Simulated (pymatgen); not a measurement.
# InGaSe₂: X-ray and neutron lines compared

InGaSe₂ in the tetragonal space group I4/mcm; a = 8.141 Å and c = 6.425 Å (computed by DFT). Both patterns were computed from this one structure by kinematic theory, for Cu Kα₁ radiation (1.5406 Å) and neutrons of 1.594 Å (nuclear scattering alone). The axis Q = 4π sin θ/λ doesn’t depend on the wavelength, so lines of the same planes stand at the same place.

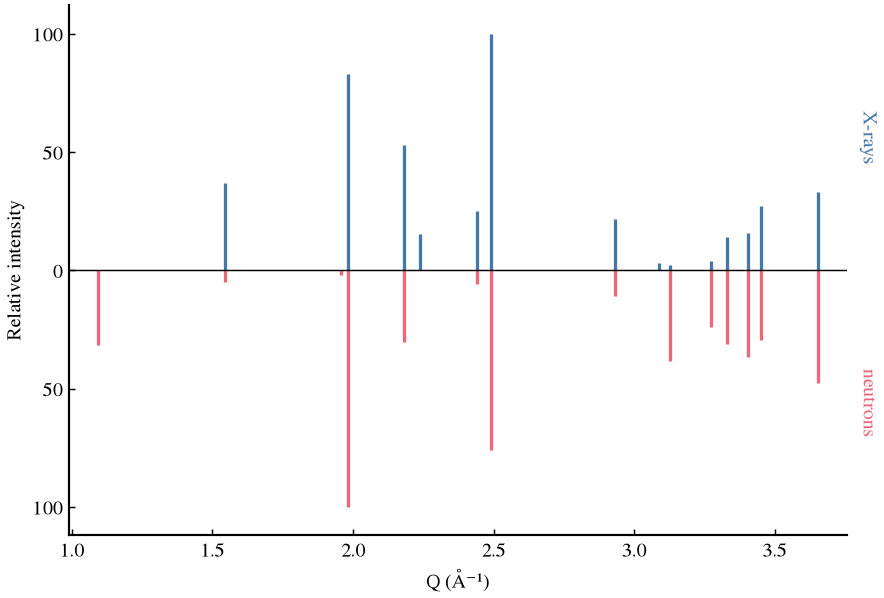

In the range that both cover, (202) (d = 2.522 Å) is the strongest line with X-rays and (211) (d = 3.168 Å) with neutrons. (312) goes from 2 % with X-rays to 38 % with neutrons. (200) goes from 37 % with X-rays to 5 % with neutrons. X-rays scatter from electrons, so In with 49 of them outweighs Ga with 31, and the atoms' scattering falls off towards high Q. Neutrons scatter from nuclei, without such a fall-off, and with scattering lengths that have nothing to do with the number of electrons: 4.1 fm for In, 8.0 fm for Se and 7.3 fm for Ga. The X-ray pattern was computed with B factors of 0.8 to 1.1 Å², the neutron pattern with the atoms at rest. Both patterns are scaled to their strongest line in the range shown, and some weak lines are left out. Whether InGaSe₂ takes this structure at room conditions isn't tested here.

Measured cost of the runs behind these results (pymatgen, InGaSe2), all on 1 thread of Arm Neoverse V2, shared host:

| run | wall time |
| --- | --- |
| X-ray powder pattern | 1.2 s |
| neutron powder pattern | 1.2 s |
